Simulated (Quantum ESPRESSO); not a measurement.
## Magnetic state of CuH2O2 (Spertiniite) from several starts

Aim: find out which collinear order of CuH2O2 (Spertiniite) costs least.

Method: PBEsol with U = 6 eV on Cu d (ortho-atomic projectors); plane waves with GBRV 1.5 PBEsol potentials, no spin-orbit coupling, in Quantum ESPRESSO 7.5.

## 1. Set-up

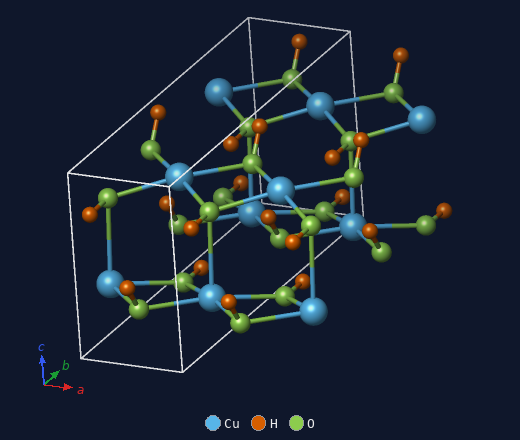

Start, viewed slightly off an axis; copper blue, hydrogen orange, oxygen green. 2×1×1 cells are drawn. This picture shows the conventional cell, with its axes. Some periodic images of atoms are drawn too.

Coordinates:

```cif
data_structure
_symmetry_space_group_name_H-M 'Cmc2_1'
_symmetry_Int_Tables_number 36
_cell_length_a 2.9471
_cell_length_b 10.5930
_cell_length_c 5.2564
_cell_angle_alpha 90.000
_cell_angle_beta 90.000
_cell_angle_gamma 90.000
_cell_volume 164.10
loop_
_atom_site_label
_atom_site_type_symbol
_atom_site_symmetry_multiplicity
_atom_site_Wyckoff_symbol
_atom_site_fract_x
_atom_site_fract_y
_atom_site_fract_z
_atom_site_occupancy
Cu1 Cu 4 a 0.50000 0.68200 0.25000 1
H1 H 4 a 0.00000 0.50580 0.41180 1
H2 H 4 a 0.00000 0.90010 0.19140 1
O1 O 4 a 0.00000 0.55830 0.25340 1
O2 O 4 a 0.00000 0.79940 0.19670 1
```

The cell comes from the Crystallography Open Database.

## 2. Run 1 (ferro ++)

The signs are those of the starting moments on the seeded atoms, the atoms that are given a moment.

Contents of pw.in:

```
&CONTROL
  calculation = 'scf'
  prefix = 'pwscf'
  outdir = './tmp'
  pseudo_dir = './pseudo'
  disk_io = 'nowf'
/
&SYSTEM
  ibrav = 0
  nat = 10
  ntyp = 3
  ecutwfc = 40
  ecutrho = 280
  nbnd = 47
  occupations = 'smearing'
  smearing = 'fd'
  degauss = 0.00367493
  nspin = 2
  starting_magnetization(1) = 0.0526
  starting_magnetization(2) = 0
  starting_magnetization(3) = 0
/
&ELECTRONS
  conv_thr = 2d-08
  electron_maxstep = 150
  mixing_beta = 0.3
/
ATOMIC_SPECIES
Cu     63.5460 cu_pbesol_v1.2.uspp.F.UPF
H       1.0080 h_pbesol_v1.4.uspp.F.UPF
O      15.9990 o_pbesol_v1.2.uspp.F.UPF
CELL_PARAMETERS angstrom
   1.4735500000   -5.2965000000    0.0000000000
   1.4735500000    5.2965000000    0.0000000000
   0.0000000000    0.0000000000    5.2564000000
ATOMIC_POSITIONS crystal
Cu      0.8180000000    0.1820000000    0.2500000000
Cu      0.1820000000    0.8180000000    0.7500000000
H       0.4942000000    0.5058000000    0.4118000000
H       0.5058000000    0.4942000000    0.9118000000
H       0.0999000000    0.9001000000    0.1914000000
H       0.9001000000    0.0999000000    0.6914000000
O       0.4417000000    0.5583000000    0.2534000000
O       0.5583000000    0.4417000000    0.7534000000
O       0.2006000000    0.7994000000    0.1967000000
O       0.7994000000    0.2006000000    0.6967000000
K_POINTS automatic
8 8 4 0 0 0
HUBBARD {ortho-atomic}
U Cu-3d 6.0000
```

Launch:

```sh
OMP_NUM_THREADS=1 mpirun -n 4 pw.x -nk 4 -in pw.in > pw.out
```

The program printed:

```text
Program PWSCF v.7.5 starts

     Message from routine setup:
     using ibrav=0 with symmetry is DISCOURAGED, use correct ibrav instead

     K-points division:     npool     =       4
     Subspace diagonalization in iterative solution of the eigenvalue problem:

     G-vector sticks info
     --------------------
     sticks:   dense  smooth     PW     G-vecs:    dense   smooth      PW
     Sum        1239     715    253                43839    18841    3959

     Using Slab Decomposition

     bravais-lattice index     =            0
     lattice parameter (alat)  =      10.3891  a.u.
     unit-cell volume          =     553.6928 (a.u.)^3
     number of atoms/cell      =           10
     number of atomic types    =            3
     number of electrons       =        66.00
     number of Kohn-Sham states=           47
     kinetic-energy cutoff     =      40.0000  Ry
     charge density cutoff     =     280.0000  Ry
     scf convergence threshold =      2.0E-08
     mixing beta               =       0.3000
     number of iterations used =            8  plain     mixing
     Exchange-correlation= SLA  PW   PSX  PSC
                           (   1   4  10   8   0   0   0)
     Hubbard projectors: ortho-atomic
     Hubbard parameters of DFT+U (Dudarev formulation) in eV:
     U(Cu-3d) =  6.0000

     Internal variables: lda_plus_u =T, lda_plus_u_kind = 0

     Internal variables: orbital_resolved =F, hub_pot_fix =F, apply_U = F

     celldm(1)=  10.389071  celldm(2)=   0.000000  celldm(3)=   0.000000
     celldm(4)=   0.000000  celldm(5)=   0.000000  celldm(6)=   0.000000

     crystal axes: (cart. coord. in units of alat)
               a(1) = (   0.268032  -0.963410   0.000000 )
               a(2) = (   0.268032   0.963410   0.000000 )
               a(3) = (   0.000000   0.000000   0.956116 )

     reciprocal axes: (cart. coord. in units 2 pi/alat)
               b(1) = (  1.865447 -0.518990  0.000000 )
               b(2) = (  1.865447  0.518990 -0.000000 )
               b(3) = ( -0.000000  0.000000  1.045898 )

     PseudoPot. # 1 for Cu read from file:
     cu_pbesol_v1.2.uspp.F.UPF
     Pseudo is Ultrasoft + core correction, Zval = 19.0
     Generated by new atomic code, or converted to UPF format
     Using radial grid of  867 points,  6 beta functions with:
                l(1) =   0
                l(2) =   0
                l(3) =   1
                l(4) =   1
                l(5) =   2
                l(6) =   2
     Q(r) pseudized with  8 coefficients,  rinner =    1.150   1.150   1.150
                                                       1.150   1.150

     PseudoPot. # 2 for H  read from file:
     h_pbesol_v1.4.uspp.F.UPF
     Pseudo is Ultrasoft, Zval =  1.0
     Generated by new atomic code, or converted to UPF format
     Using radial grid of  615 points,  2 beta functions with:
                l(1) =   0
                l(2) =   0
     Q(r) pseudized with  8 coefficients,  rinner =    0.700

     PseudoPot. # 3 for O  read from file:
     o_pbesol_v1.2.uspp.F.UPF
     Pseudo is Ultrasoft + core correction, Zval =  6.0
     Generated by new atomic code, or converted to UPF format
     Using radial grid of  737 points,  5 beta functions with:
                l(1) =   0
                l(2) =   0
                l(3) =   1
                l(4) =   1
                l(5) =   2
     Q(r) pseudized with  8 coefficients,  rinner =    0.900   0.900   0.900
                                                       0.900   0.900

     atomic species   valence    mass     pseudopotential
     Cu               19.00    63.54600     Cu( 1.00)
     H                 1.00     1.00800     H ( 1.00)
     O                 6.00    15.99900     O ( 1.00)

     Starting magnetic structure
     atomic species   magnetization
     Cu              0.053
     H               0.000
     O               0.000

      4 Sym. Ops. (no inversion) found ( 2 have fractional translation)

   Cartesian axes

     site n.     atom                  positions (alat units)
         1        Cu     tau(   1) = (   0.2680322  -0.6127287   0.2390290  )
         2        Cu     tau(   2) = (   0.2680322   0.6127287   0.7170869  )
         3        H      tau(   3) = (   0.2680322   0.0111756   0.3937285  )
         4        H      tau(   4) = (   0.2680322  -0.0111756   0.8717865  )
         5        H      tau(   5) = (   0.2680322   0.7709206   0.1830006  )
         6        H      tau(   6) = (   0.2680322  -0.7709206   0.6610586  )
         7        O      tau(   7) = (   0.2680322   0.1123336   0.2422798  )
         8        O      tau(   8) = (   0.2680322  -0.1123336   0.7203377  )
         9        O      tau(   9) = (   0.2680322   0.5768899   0.1880680  )
        10        O      tau(  10) = (   0.2680322  -0.5768899   0.6661260  )

     number of k points=    63  Fermi-Dirac smearing, width (Ry)=  0.0037
                       cart. coord. in units 2pi/alat
        k(    1) = (   0.0000000   0.0000000   0.0000000), wk =   0.0039062
        k(    2) = (   0.0000000   0.0000000   0.2614746), wk =   0.0078125
        k(    3) = (   0.0000000   0.0000000  -0.5229491), wk =   0.0039062
        k(    4) = (   0.2331809   0.0648737   0.0000000), wk =   0.0156250
        k(    5) = (   0.2331809   0.0648737   0.2614746), wk =   0.0312500
        [... 58 further k-points ...]

     Dense  grid:    43839 G-vectors     FFT dimensions: (  60,  60,  54)

     Smooth grid:    18841 G-vectors     FFT dimensions: (  45,  45,  40)

     Check: negative core charge=   -0.000003
     Generating pointlists ...
     new r_m :   0.1462 (alat units)  1.5188 (a.u.) for type    1
     new r_m :   0.0751 (alat units)  0.7805 (a.u.) for type    2
     new r_m :   0.0751 (alat units)  0.7805 (a.u.) for type    3

     Initial potential from superposition of free atoms

     starting charge      63.9999, renormalised to      66.0000

     STARTING HUBBARD OCCUPATIONS:

     =================== HUBBARD OCCUPATIONS ===================
     ------------------------ ATOM    1 ------------------------
     Tr[ns(  1)] (up, down, total) =   5.00000  3.00000  8.00000
     Atomic magnetic moment for atom   1 =   2.00000
     [... lines left out ...]
     ------------------------ ATOM    2 ------------------------
     Tr[ns(  2)] (up, down, total) =   5.00000  3.00000  8.00000
     Atomic magnetic moment for atom   2 =   2.00000
     [... lines left out ...]
     Number of occupied Hubbard levels =   16.0000

     Atomic wfc used for Hubbard projectors are orthogonalized

     Starting wfcs are   46 randomized atomic wfcs +    1 random wfcs

     Self-consistent Calculation

     iteration #  1     ecut=    40.00 Ry     beta= 0.30
     Davidson diagonalization with overlap
     ethr =  1.00E-02,  avg # of iterations =  6.0

     =================== HUBBARD OCCUPATIONS ===================
     ------------------------ ATOM    1 ------------------------
     Tr[ns(  1)] (up, down, total) =   4.90695  4.07577  8.98272
     Atomic magnetic moment for atom   1 =   0.83119
     [... lines left out ...]
     ------------------------ ATOM    2 ------------------------
     Tr[ns(  2)] (up, down, total) =   4.90695  4.07577  8.98272
     Atomic magnetic moment for atom   2 =   0.83119
     [... lines left out ...]
     Number of occupied Hubbard levels =   17.9654

     total energy              =    -940.10519467 Ry
     estimated scf accuracy    <       1.13122737 Ry

     total magnetization       =     2.00 Bohr mag/cell
     absolute magnetization    =     2.24 Bohr mag/cell

     iteration #  2     ecut=    40.00 Ry     beta= 0.30
     Davidson diagonalization with overlap
     ethr =  1.71E-03,  avg # of iterations =  2.1

     total energy              =    -940.31663378 Ry
     estimated scf accuracy    <       0.12300215 Ry

     total magnetization       =     2.00 Bohr mag/cell
     absolute magnetization    =     2.09 Bohr mag/cell

     iteration #  3     ecut=    40.00 Ry     beta= 0.30
     Davidson diagonalization with overlap
     ethr =  1.86E-04,  avg # of iterations =  3.5

     total energy              =    -940.32049069 Ry
     estimated scf accuracy    <       0.04646418 Ry

     total magnetization       =     2.00 Bohr mag/cell
     absolute magnetization    =     2.10 Bohr mag/cell

     [... further iterations left out ...]

     iteration # 11     ecut=    40.00 Ry     beta= 0.30
     Davidson diagonalization with overlap
     ethr =  8.93E-10,  avg # of iterations =  2.3

     total energy              =    -940.32330543 Ry
     estimated scf accuracy    <       0.00000038 Ry

     total magnetization       =     2.00 Bohr mag/cell
     absolute magnetization    =     2.15 Bohr mag/cell

     iteration # 12     ecut=    40.00 Ry     beta= 0.30
     Davidson diagonalization with overlap
     ethr =  5.72E-10,  avg # of iterations =  2.0

     total energy              =    -940.32330564 Ry
     estimated scf accuracy    <       0.00000007 Ry

     total magnetization       =     2.00 Bohr mag/cell
     absolute magnetization    =     2.15 Bohr mag/cell

     iteration # 13     ecut=    40.00 Ry     beta= 0.30
     Davidson diagonalization with overlap
     ethr =  1.05E-10,  avg # of iterations =  1.9

     total energy              =    -940.32330573 Ry
     estimated scf accuracy    <       0.00000002 Ry

     total magnetization       =     2.00 Bohr mag/cell
     absolute magnetization    =     2.15 Bohr mag/cell

     iteration # 14     ecut=    40.00 Ry     beta= 0.30
     Davidson diagonalization with overlap
     ethr =  3.13E-11,  avg # of iterations =  1.2

     Magnetic moment per site  (integrated on atomic sphere of radius R)
     atom   1 (R=0.146)  charge= 16.3901  magn=  0.7439
     atom   2 (R=0.146)  charge= 16.3901  magn=  0.7439
     atom   3 (R=0.075)  charge=  0.3914  magn= -0.0003
     atom   4 (R=0.075)  charge=  0.3914  magn= -0.0003
     atom   5 (R=0.075)  charge=  0.3390  magn=  0.0036
     atom   6 (R=0.075)  charge=  0.3390  magn=  0.0036
     atom   7 (R=0.075)  charge=  2.0644  magn=  0.0583
     atom   8 (R=0.075)  charge=  2.0644  magn=  0.0583
     atom   9 (R=0.075)  charge=  2.0531  magn=  0.0554
     atom  10 (R=0.075)  charge=  2.0531  magn=  0.0554

     End of self-consistent calculation

     =================== HUBBARD OCCUPATIONS ===================
     ------------------------ ATOM    1 ------------------------
     Tr[ns(  1)] (up, down, total) =   4.95098  4.21900  9.16998
     Atomic magnetic moment for atom   1 =   0.73198
     [... lines left out ...]
     ------------------------ ATOM    2 ------------------------
     Tr[ns(  2)] (up, down, total) =   4.95098  4.21900  9.16998
     Atomic magnetic moment for atom   2 =   0.73198
     [... lines left out ...]
     Number of occupied Hubbard levels =   18.3400

     Number of k-points >= 100: set verbosity='high' to print the bands.

     the Fermi energy is     6.5344 ev

!    total energy              =    -940.32330577 Ry
     estimated scf accuracy    <       0.00000001 Ry
     smearing contrib. (-TS)   =      -0.00000000 Ry
     internal energy E=F+TS    =    -940.32330577 Ry

     The total energy is F=E-TS. E is the sum of the following terms:
     one-electron contribution =    -837.86717241 Ry
     hartree contribution      =     446.00173203 Ry
     xc contribution           =    -108.22053800 Ry
     ewald contribution        =    -440.37103455 Ry
     Hubbard energy            =       0.13370715 Ry

     total magnetization       =     2.00 Bohr mag/cell
     absolute magnetization    =     2.15 Bohr mag/cell

     convergence has been achieved in  14 iterations

=------------------------------------------------------------------------------=
   JOB DONE.
=------------------------------------------------------------------------------=
```

Run time: 1.8 min. Hardware: 4 MPI ranks of Arm Neoverse V2, shared host; peak memory 0.78 GiB.

Spin moment in the atom's sphere by atom:

```
atom  spin moment in the atom's sphere (μB)
 Cu1                                  0.744
 Cu2                                  0.744
  H3                                  0.000
  H4                                  0.000
  H5                                  0.004
  H6                                  0.004
  O7                                  0.058
  O8                                  0.058
  O9                                  0.055
 O10                                  0.055
```

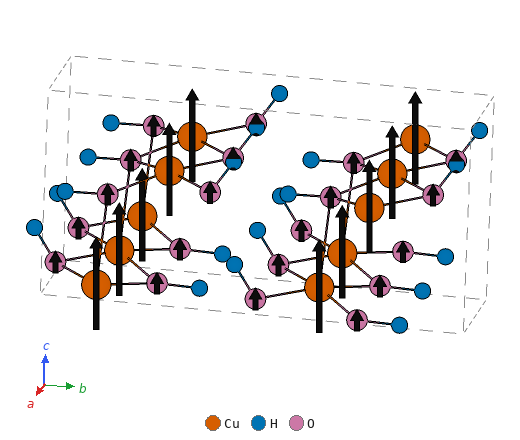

Spin moment in the atom's sphere as arrows, the longest 0.744 μB. Up and down stand for the sign. Arrows give size and sign along the axis of quantisation, drawn up and down the page. Each arrow also spans its atom, so small moments look longer than they are. 2×1×1 conventional cells are drawn. Some periodic images of atoms are drawn too.

Read from the output:

| Item | Value |
| --- | --- |
| smearing term TS | 1.68e-8 eV |
| magnetization | 2 μB |
| absolute magnetization | 2.148 μB |
| final state | ferromagnetic |

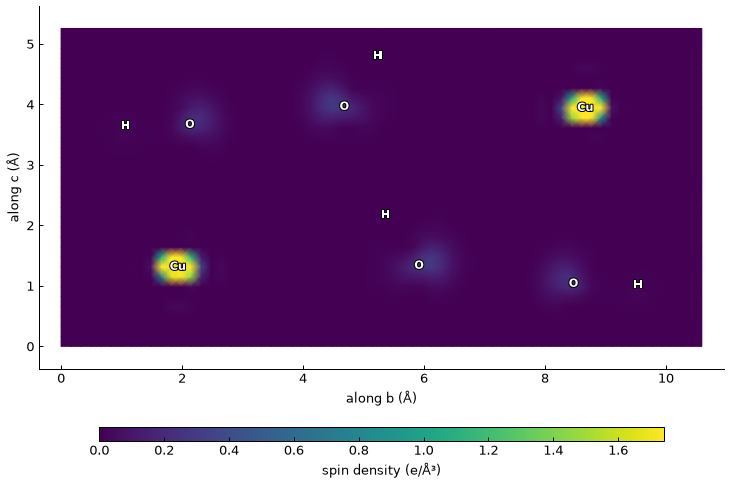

Spin density in the bc plane of the conventional cell at fractional x = 0.000, with atoms of Cu and H and O within 0.2 Å of it.

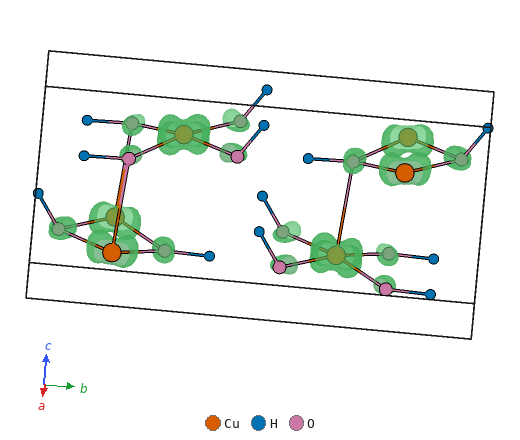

Surface of spin density = 0.17 e/Å³, which holds about 70 % of the integral of its size.

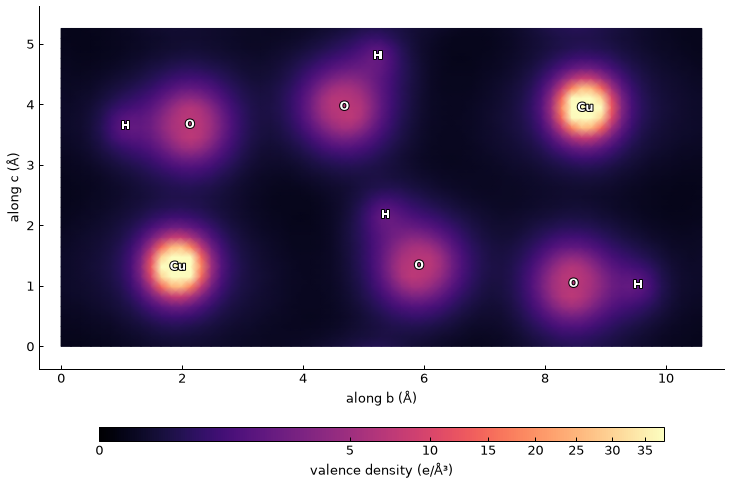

Valence density in the bc plane of the conventional cell at fractional x = 0.000, with atoms of Cu and H and O within 0.2 Å of it. It is the smooth field of the valence electrons, not physical close to the nuclei. The colour scale is stretched toward low values.

[end of part 1 of 3]

[Logs and program files are shortened in this print: banners, set-up blocks, solver, clock and traceback lines can be left out without a mark of their own.]

[Logs are printed without paths, hosts, clocks, repeated set-up lines and the standing remarks that a program may print on its own settings, such as how far it seeks lower states.]

[Hosts, paths, dates, database ids (printed as entryN), source tags and the programs' standing remarks are cut or masked in the printed files.]

[Where a cell is said to come from a database of computed structures, the database is the Materials Project.]
